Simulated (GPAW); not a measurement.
# Near-edge structure at the K K edge of KCaF3 (Pm-3m), part 2 of 3

Aim: the near-edge shape at the K K edge of KCaF3 (Pm-3m), and what the core hole does to it.

GPAW 26.7.0; X-ray absorption from dipole matrix elements to empty bands, plane-wave PAW LDA.

So far. Step 2 (The field without a hole): The mesh shows a gap of 5.80 eV, so the hole is first treated in a charged cell, without the excited electron. Step 3 (Spectrum without a core hole, K atom 2): Main maxima below 30 eV (height): 3.7 eV (1.89), 8.7 eV (2.86), 17.7 eV (1.15) and 27.3 eV (1.88). A K edge sees empty p states on the absorber.

### Step 5. Spectrum with FCH, K atom 2

The holes are 6.3 Å apart. In GPAW the data set carries the hole's charge, so charge=0 means a charged cell and charge=-1 a neutral one. The excited electron is left out and a uniform background balances the charge. After the field has converged, empty bands are computed with the density fixed and the dipole matrix elements are summed.

xas.py

```python
import numpy as np
from ase import Atoms
from ase.parallel import parprint, paropen
from gpaw import GPAW, PW, FermiDirac, Mixer, MixerDif, setup_paths
from gpaw.test import gen
setup_paths.insert(0, '.')
gen('K', name='fch1s', xcname='LDA', corehole=(1, 0, 1), write_xml=True)
from gpaw.mpi import world
world.barrier()

atoms = Atoms('Ca2K2F6',
    cell=[[4.481726, 0, 4.481726],
     [0, 4.481726, 4.481726],
     [0, -4.481726, 4.481726]],
    scaled_positions=[[0, 0, 0],
     [0, 0.5, 0.5],
     [0.5, 0.25, 0.75],
     [0.5, 0.75, 0.25],
     [0.5, 0.75, 0.75],
     [0.5, 0.25, 0.25],
     [0, 0.25, 0.25],
     [0, 0.75, 0.75],
     [0, 0.25, 0.75],
     [0, 0.75, 0.25]],
    pbc=True)
atoms.calc = calc = GPAW(legacy_gpaw=True, mode=PW(500, force_complex_dtype=True), xc='LDA', setups={2: 'fch1s'},
    kpts={'size': (4, 4, 4), 'gamma': True}, occupations=FermiDirac(0.02),
    charge=0, mixer=Mixer(0.1, 5, 50), maxiter=150,
    convergence={'density': 0.0001, 'eigenstates': 1e-6}, txt='scf.txt')
energy = atoms.get_potential_energy() + calc.get_reference_energy()
ef = calc.get_fermi_level()
out = dict(energy=energy, fermi=ef, forces=atoms.get_forces().tolist())
parprint(f'all-electron energy {energy:.4f} eV, Fermi level {ef:.4f} eV')
ev = np.array([[calc.get_eigenvalues(k, s) for k in range(len(calc.get_ibz_k_points()))] for s in range(calc.get_number_of_spins())])
out['homo'], out['lumo'], out['counts'] = ev[ev < ef].max(), ev[ev > ef].min(), sorted(set((ev < ef).sum((0, 2)).tolist()))
out['filled'] = (ev[:, 0] < ef).sum(1).tolist()

from ase.units import Ha
from gpaw.xas import dipole_matrix_elements
nb = int(calc.get_number_of_electrons() / 2) + 110
top, nb = nb, nb + 8 + nb // 12
nscf = calc.fixed_density(kpts={'size': (5, 5, 5), 'gamma': True}, nbands=nb,
    convergence={'bands': top, 'eigenstates': 5e-3}, maxiter=60, txt='nscf.txt')
cell = atoms.cell.array
ops = [cell.T @ U.T @ np.linalg.inv(cell.T) for U in nscf.wfs.kd.symmetry.op_scc]
filled = [40]  # bands filled in the ground state, by spin
E = np.arange(-6, 34, 0.1)
fwhm = np.interp(E, [4, 25], [0.9, 3.5])
Y, X, zero, highest = 0, 0, 1e9, 1e9
for spin in range(nscf.get_number_of_spins()):
    wfs = nscf.wfs
    mine = wfs.bd.get_slice()  # this rank's bands
    A = dipole_matrix_elements(wfs.setups[2])
    eps = np.zeros((wfs.kd.nibzkpts, nb))
    d = np.zeros((3, A.shape[1], wfs.kd.nibzkpts, nb), complex)
    for kpt in wfs.kpt_u:
        if kpt.s == spin and 2 in kpt.P_ani:
            eps[kpt.k, mine] = kpt.eps_n * Ha
            d[:, :, kpt.k, mine] = (kpt.weight * wfs.nspins / 2) ** 0.5 * np.inner(A, kpt.P_ani[2])
    world.sum(eps)
    world.sum(d)
    T = np.einsum('amkn,bmkn->abkn', d, d.conj()).real
    T = sum(np.einsum('ai,ijkn,bj->abkn', R, T, R) for R in ops) / len(ops)
    empty = np.ones_like(eps, bool) & (np.arange(nb) >= filled[spin])
    zero, highest = min(zero, eps[empty].min()), min(highest, eps[:, top - 1].min())
    lines = [(eps, T, empty)] if spin == 0 else lines + [(eps, T, empty)]
for eps, T, empty in lines:
    f = np.einsum('aakn->akn', T).reshape(3, -1)
    x = eps.ravel() - zero
    w = np.interp(x, E, fwhm) / 2.35482
    g = np.exp(-0.5 * ((E[:, None] - x) / w) ** 2) / (w * (2 * np.pi) ** 0.5)
    Y = Y + (f * empty.ravel()) @ g.T
    X = X + (f * ~empty.ravel()) @ g.T
out.update(E=E.round(2).tolist(), xas=Y.tolist(), xes=X.tolist(), zero=zero, valid=highest - zero, nk=len(eps), nb=nb)
for i in range(0, len(E), 10):
    parprint(f'{E[i]:7.2f}', *(f'{v:10.3e}' for v in Y[:, i]))
import json
with paropen('out.json', 'w') as f:
    json.dump(out, f)
```

Run with:

```
> OMP_NUM_THREADS=1 mpirun -n 4 gpaw python xas.py
```

Numbers of over 12 decimals in the logs are rounded to 6 here.

Output:

```text
Input parameters:
  convergence: {density: 0.0001,
                eigenstates: 1e-06}
  kpts: {gamma: True,
         size: (4, 4, 4)}
  maxiter: 150
  mixer: {backend: pulay,
          beta: 0.1,
          method: separate,
          nmaxold: 5,
          weight: 50}
  mode: {ecut: 500.0,
         force_complex_dtype: True,
         name: pw}
  occupations: {fixmagmom: False,
                name: fermi-dirac,
                width: 0.02}
  setups: {2: fch1s}

Initialize ...

[... PAW data sets ...]

Reference energy: -82188.729338  # eV

Spin-paired calculation

[... convergence settings ...]
Symmetries present (total): 24
  [... symmetry matrices ...]

64 k-points: 4 x 4 x 4 Monkhorst-Pack grid + [1/8,1/8,1/8]
8 k-points in the irreducible part of the Brillouin zone
       k-points in crystal coordinates                weights
   0:     0.00000000    0.00000000    0.00000000          1/64
   1:     0.25000000    0.25000000    0.00000000          8/64
   2:     0.25000000    0.25000000    0.25000000          6/64
   3:     0.50000000    0.25000000   -0.25000000          6/64
   4:     0.50000000    0.25000000    0.25000000         12/64
   5:     0.50000000    0.50000000    0.00000000          4/64
   6:     0.50000000    0.50000000    0.25000000         24/64
   7:     0.50000000    0.50000000    0.50000000          3/64

Wave functions: Plane wave expansion
  Cutoff energy: 500.000 eV
  Number of coefficients (min, max): 4540, 4621
  Pulay-stress correction: 0.000000 eV/Ang^3 (de/decut=0.000000)
  Using FFTW library
  Wavefunction extrapolation:
    Improved wavefunction reuse through dual PAW basis

Occupation numbers: Fermi-Dirac:
  width: 0.0200  # eV

Eigensolver
   Davidson(niter=2)

Densities:
  Coarse grid: 35*35*35 grid
  Fine grid: 70*70*70 grid
  Total Charge: 1.000000

Density mixing:
  Method: separate
  Backend: pulay
  Linear mixing parameter: 0.1
  old densities: 5
  Width of damping distribution: 1.1
  Damping of long wavelength oscillations: 50

[... Hamiltonian set-up ...]
Number of atoms: 10
Number of atomic orbitals: 44
Number of bands in calculation: 44
Number of valence electrons: 80
Bands to converge: occupied

... initialized

Initializing position-dependent things.

Density initialized from atomic densities
Creating initial wave functions:
  44 bands from LCAO basis set

              F
               K

        F
          F K

        Ca    F
       F
        F

        Ca

Atomic positions and initial magnetic moments

Positions:
   0 Ca     0.000000    0.000000    0.000000    ( 0.0000,  0.0000,  0.0000)
   1 Ca     0.000000    0.000000    4.481726    ( 0.0000,  0.0000,  0.0000)
   2 K      2.240863   -2.240863    6.722589    ( 0.0000,  0.0000,  0.0000)
   3 K      2.240863    2.240863    6.722589    ( 0.0000,  0.0000,  0.0000)
   4 F      2.240863    0.000000    8.963452    ( 0.0000,  0.0000,  0.0000)
   5 F      2.240863    0.000000    4.481726    ( 0.0000,  0.0000,  0.0000)
   6 F      0.000000    0.000000    2.240863    ( 0.0000,  0.0000,  0.0000)
   7 F      0.000000    0.000000    6.722589    ( 0.0000,  0.0000,  0.0000)
   8 F      0.000000   -2.240863    4.481726    ( 0.0000,  0.0000,  0.0000)
   9 F      0.000000    2.240863    4.481726    ( 0.0000,  0.0000,  0.0000)

Unit cell:
           periodic     x           y           z      points  spacing
  1. axis:    yes    4.481726    0.000000    4.481726    35     0.1280
  2. axis:    yes    0.000000    4.481726    4.481726    35     0.1479
  3. axis:    yes    0.000000   -4.481726    4.481726    35     0.1479

  Lengths:   6.338118   6.338118   6.338118
  Angles:   90.000000  60.000000  60.000000

Effective grid spacing dv^(1/3) = 0.1613

iter:   1   -70.222485
iter:   2   -68.050264   -0.83  -1.19
iter:   3   -65.808502   -0.47  -1.28
iter:   4   -65.644434   -0.81  -1.45
iter:   5   -65.530210   -1.30  -1.68
iter:   6   -65.512933   -1.94  -2.23
iter:   7   -65.539098c  -2.17  -2.35
iter:   8   -65.480008   -1.83  -2.18
iter:   9   -65.475724   -3.83  -2.80
iter:  10   -65.480001c  -2.67  -3.03
iter:  11   -65.476145c  -2.79  -2.71
iter:  12   -65.474380c  -4.48  -3.01
iter:  13   -65.474365c  -4.01  -3.47
iter:  14   -65.474311c  -4.66  -3.64
iter:  15   -65.474286c  -6.71c -3.85
iter:  16   -65.474281c  -5.21  -4.04c
iter:  17   -65.474277c  -7.24c -4.30c

Converged after 17 iterations.

Dipole moment: (-0.000000, -1.729218, -0.000000) |e|*Ang

Energy contributions relative to reference atoms: (reference = -82188.729338)

Kinetic:        +10.266872
Potential:      -23.486116
External:        +0.000000
XC:             -50.686991
Entropy (-ST):   -0.000000
Local:           -1.568041
SIC:             +0.000000
--------------------------
Free energy:    -65.474277
Extrapolated:   -65.474277

Showing only first 2 kpts
 Kpt  Band  Eigenvalues  Occupancy
  0    38     -0.74457    2.00000
  0    39     -0.74456    2.00000
  0    40      4.01524    0.00000
  0    41      8.78172    0.00000

  1    38     -0.84188    2.00000
  1    39     -0.79239    2.00000
  1    40      4.54256    0.00000
[...]
Fermi level: 0.36457

Gap: 4.760 eV
Transition (v -> c):
  (s=0, k=0, n=39, [0.00, 0.00, 0.00]) -> (s=0, k=0, n=40, [0.00, 0.00, 0.00])
No difference between direct/indirect transitions

Forces in eV/Ang:
  0 Ca   -0.00000    0.00000   -0.00000
  1 Ca   -0.00000    0.00000   -0.00000
  2 K    -0.00000    0.00000    0.00000
  3 K    -0.00000   -0.00000   -0.00000
  4 F     0.00002    0.00000    0.00000
  5 F    -0.00002    0.00000    0.00000
  6 F     0.00000    0.00000    0.00002
  7 F     0.00000   -0.00000   -0.00002
  8 F    -0.00000    0.00002    0.00000
  9 F    -0.00000   -0.00002   -0.00000
Scalar-relativistic atomic LDA calculation for K (Potassium, Z=19)
Core hole in 1s state (1s occupation: 1.0)
600 radial gridpoints.
|------------------------------------------------|
|------------------------------------------------|
[... the atom generator's iteration count ...]

Energy contributions:
-------------------------
Kinetic:     +469.366302
XC:           -26.651020
Potential:   -910.221085
-------------------------
Total:       -467.505804

state      eigenvalue         ekin         rmax
-----------------------------------------------
1s^1.0 :  -137.009401   178.002510        0.053
2s^2.0 :   -14.952275    30.996296        0.308
2p^6.0 :   -12.557947    30.837461        0.248
3s^2.0 :    -1.923222     6.111175        1.010
3p^6.0 :    -1.291340     5.210461        1.046
4s^1.0 :    -0.332521     0.861316        3.154
-----------------------------------------------
(units: Bohr and Hartree)

Generating PAW setup
Kinetic energy of the core from tauc = 426.649692
Cutoffs:
rc(s)=2.120
rc(p)=2.090
rc(d)=1.770
rc(vbar)=2.070
rc(comp)=2.090
rc(nct)=2.120

Kinetic energy of the core states: 425.019867
Charge: 1.0
Core electrons: 9.0
Valence electrons: 9.0
Pseudo-core charge: 0.000157
Shape function alpha=2.289
Pseudo-electron charge 6.225162
state    eigenvalue         norm
--------------------------------
3s(2) :    -1.923222     0.851849
4s(1) :    -0.332521     0.979351
3p(6) :    -1.291340     0.590326
*p    :    -0.291340
*d    :     0.000000
--------------------------------

Diagonalizing with gridspacing h=0.050

state   all-electron     PAW
-------------------------------
3s:      -1.923222    -1.923900
3p:      -1.291340    -1.292876
*d:                   -0.316348
*f:                   -0.033378
-------------------------------
all-electron energy -82254.2036 eV, Fermi level 0.3646 eV
[...]
31.00  8.856e-07  8.856e-07  8.856e-07
  32.00  7.890e-07  7.890e-07  7.890e-07
  33.00  6.924e-07  6.924e-07  6.924e-07
```

Run time: 30 s. Hardware: 4 MPI ranks of AMD EPYC 9R14 (Zen 4), shared host; peak memory 0.33 GiB; 2 min of CPU time.

The K K spectrum, K atom 2, full core hole (charged cell) (energy from the lowest empty level; intensity scaled to a mean of 1 over the first 20 eV):

| E (eV) | intensity |
| --- | --- |
| -2.0 | 0.00 |
| -0.5 | 0.00 |
| 1.0 | 0.12 |
| 2.5 | 0.34 |
| 4.0 | 3.41 |
| 5.5 | 0.51 |
| 7.0 | 1.35 |
| 8.5 | 2.12 |
| 10.0 | 0.99 |
| 11.5 | 0.36 |
| 13.0 | 0.40 |
| 14.5 | 0.52 |
| 16.0 | 0.83 |
| 17.5 | 1.15 |
| 19.0 | 1.14 |
| 20.5 | 0.96 |
| 22.0 | 0.83 |
| 23.5 | 1.01 |
| 25.0 | 1.42 |
| 26.5 | 1.75 |
| 28.0 | 1.54 |
| 29.5 | 1.12 |
| 31.0 | 0.89 |

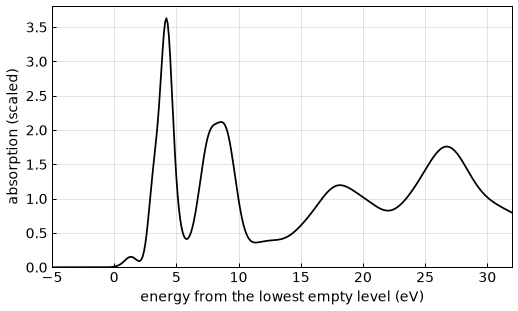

The K K edge, K atom 2, full core hole (charged cell): main maxima at 4.2, 8.6 and 26.7 eV.

Main maxima below 30 eV (height): 4.2 eV (3.63), 8.6 eV (2.12), 18.2 eV (1.20) and 26.7 eV (1.76). 

The hole costs E(hole) − E(ground) = 3608.64 eV, and the lowest empty level of the hole cell on the spectrum's mesh lies at 4.02 eV, which puts the zero at 3612.66 eV. One term is added: -19.73 eV, since the hole is spin-paired here and a spin-polarised one costs that much less in the free atom (computed apart). The photon energy is then 3592.93 eV. The tabulated edge of the element is 3608.4 eV. The functional and the charged cell's background leave an error in such absolute values: in the free atom LDA prices this hole 11.1 eV below PBE (computed apart), and PBE is itself good to a few eV.

### Step 6. Excitation energy, K atom 2

With the excited electron kept in the cell the system stays neutral, and the energy difference is an excitation energy by itself. In a small cell that electron takes up a good share of the lowest empty band, or all of one, which shifts the value from the true onset.

Changed against the first core-hole run: core hole to XCH, with the smearing that suits a partly filled band.

scf.py

```python
import numpy as np
from ase import Atoms
from ase.parallel import parprint, paropen
from gpaw import GPAW, PW, FermiDirac, Mixer, MixerDif, setup_paths
from gpaw.test import gen
setup_paths.insert(0, '.')
gen('K', name='fch1s', xcname='LDA', corehole=(1, 0, 1), write_xml=True)
from gpaw.mpi import world
world.barrier()

atoms = Atoms('Ca2K2F6',
    cell=[[4.481726, 0, 4.481726],
     [0, 4.481726, 4.481726],
     [0, -4.481726, 4.481726]],
    scaled_positions=[[0, 0, 0],
     [0, 0.5, 0.5],
     [0.5, 0.25, 0.75],
     [0.5, 0.75, 0.25],
     [0.5, 0.75, 0.75],
     [0.5, 0.25, 0.25],
     [0, 0.25, 0.25],
     [0, 0.75, 0.75],
     [0, 0.25, 0.75],
     [0, 0.75, 0.25]],
    pbc=True)
atoms.calc = calc = GPAW(legacy_gpaw=True, mode=PW(500, force_complex_dtype=True), xc='LDA', setups={2: 'fch1s'},
    kpts={'size': (4, 4, 4), 'gamma': True}, occupations=FermiDirac(0.04),
    charge=-1, mixer=Mixer(0.1, 5, 50), maxiter=150,
    convergence={'density': 0.0001, 'eigenstates': 1e-6}, txt='scf.txt')
energy = atoms.get_potential_energy() + calc.get_reference_energy()
ef = calc.get_fermi_level()
out = dict(energy=energy, fermi=ef, forces=atoms.get_forces().tolist())
parprint(f'all-electron energy {energy:.4f} eV, Fermi level {ef:.4f} eV')
ev = np.array([[calc.get_eigenvalues(k, s) for k in range(len(calc.get_ibz_k_points()))] for s in range(calc.get_number_of_spins())])
out['homo'], out['lumo'], out['counts'] = ev[ev < ef].max(), ev[ev > ef].min(), sorted(set((ev < ef).sum((0, 2)).tolist()))
out['filled'] = (ev[:, 0] < ef).sum(1).tolist()
import json
with paropen('out.json', 'w') as f:
    json.dump(out, f)
```

Run with:

```
> OMP_NUM_THREADS=1 mpirun -n 4 gpaw python scf.py
```

Output:

```text
Input parameters:
  charge: -1
  convergence: {density: 0.0001,
                eigenstates: 1e-06}
  kpts: {gamma: True,
         size: (4, 4, 4)}
  maxiter: 150
  mixer: {backend: pulay,
          beta: 0.1,
          method: separate,
          nmaxold: 5,
          weight: 50}
  mode: {ecut: 500.0,
         force_complex_dtype: True,
         name: pw}
  occupations: {fixmagmom: False,
[...]
3s(2) :    -1.923222     0.851849
4s(1) :    -0.332521     0.979351
3p(6) :    -1.291340     0.590326
*p    :    -0.291340
*d    :     0.000000
--------------------------------

Diagonalizing with gridspacing h=0.050

state   all-electron     PAW
-------------------------------
3s:      -1.923222    -1.923900
3p:      -1.291340    -1.292876
*d:                   -0.316348
*f:                   -0.033378
-------------------------------
all-electron energy -82249.2904 eV, Fermi level 5.3911 eV
[key lines of the parts left out:]
Converged after 19 iterations.
Dipole moment: (-0.000000, -1.143423, 0.000000) |e|*Ang
Free energy:    -60.566379
Fermi level: 5.39113
```

Wall time 12 s (4 MPI ranks); peak memory 0.26 GiB.

The total-energy difference is 3613.56 eV. With the free-atom term of -19.73 eV for this edge, the photon energy is 3593.83 eV.

### Step 7. Cell without a hole, the energy reference

The cell changes for the next run, so it gets a reference energy of its own.

scf.py

```python
import numpy as np
from ase import Atoms
from ase.parallel import parprint, paropen
from gpaw import GPAW, PW, FermiDirac, Mixer, MixerDif, setup_paths
from gpaw.test import gen
setup_paths.insert(0, '.')
gen('K', name='nch1s', xcname='LDA', corehole=(1, 0, 0), write_xml=True)
from gpaw.mpi import world
world.barrier()

atoms = Atoms('CaKF3',
    cell=[[4.481726, 0, 0],
     [0, 4.481726, 0],
     [0, 0, 4.481726]],
    scaled_positions=[[0, 0, 0],
     [0.5, 0.5, 0.5],
     [0.5, 0, 0],
     [0, 0, 0.5],
     [0, 0.5, 0]],
    pbc=True)
atoms.calc = calc = GPAW(legacy_gpaw=True, mode=PW(500, force_complex_dtype=True), xc='LDA', setups={1: 'nch1s'},
    kpts={'size': (4, 4, 4), 'gamma': True}, occupations=FermiDirac(0.02),
    charge=0, mixer=Mixer(0.1, 5, 50), maxiter=150,
    convergence={'density': 0.0001, 'eigenstates': 1e-6}, txt='scf.txt')
energy = atoms.get_potential_energy() + calc.get_reference_energy()
ef = calc.get_fermi_level()
out = dict(energy=energy, fermi=ef, forces=atoms.get_forces().tolist())
parprint(f'all-electron energy {energy:.4f} eV, Fermi level {ef:.4f} eV')
ev = np.array([[calc.get_eigenvalues(k, s) for k in range(len(calc.get_ibz_k_points()))] for s in range(calc.get_number_of_spins())])
out['homo'], out['lumo'], out['counts'] = ev[ev < ef].max(), ev[ev > ef].min(), sorted(set((ev < ef).sum((0, 2)).tolist()))
out['filled'] = (ev[:, 0] < ef).sum(1).tolist()
import json
with paropen('out.json', 'w') as f:
    json.dump(out, f)
```

Output:

```text
Input parameters:
  convergence: {density: 0.0001,
                eigenstates: 1e-06}
  kpts: {gamma: True,
         size: (4, 4, 4)}
  maxiter: 150
  mixer: {backend: pulay,
          beta: 0.1,
          method: separate,
          nmaxold: 5,
          weight: 50}
  mode: {ecut: 500.0,
         force_complex_dtype: True,
         name: pw}
  occupations: {fixmagmom: False,
                name: fermi-dirac,
[...]
3s(2) :    -1.292727     0.968078
4s(1) :    -0.089213     0.996153
3p(6) :    -0.692304     0.721542
*p    :     0.307696
*d    :     0.000000
--------------------------------

Diagonalizing with gridspacing h=0.050

state   all-electron     PAW
-------------------------------
3s:      -1.292727    -1.293301
3p:      -0.692304    -0.693571
*d:                    0.006385
*f:                    0.053587
-------------------------------
all-electron energy -42931.4240 eV, Fermi level 0.5682 eV
[key lines of the parts left out:]
Converged after 18 iterations.
Dipole moment: (0.000000, 0.000000, 0.000000) |e|*Ang
Free energy:    -27.464816
Fermi level: 0.56821
```

It took 5.4 s on 4 MPI ranks; peak memory 0.18 GiB.

[end of part 2 of 3]

[Banner, clock and machine lines of the logs are left out without a mark of their own.]

[Logs are printed without paths, hosts, clocks, repeated set-up lines and the standing remarks that a program may print on its own settings, such as how far it seeks lower states.]

[Hosts, paths, dates, database ids (printed as entryN), source tags and the programs' standing remarks are cut or masked in the printed files.]

[Lists of maxima count a maximum above −3 eV only where it reaches 4 % of the highest in the window and stands out from its surroundings by 2 % of it (1.5 % where it reaches 55 %); shoulders and weaker maxima are passed over, and of the rest the first, up to two pre-edge ones and the few strongest are named.]
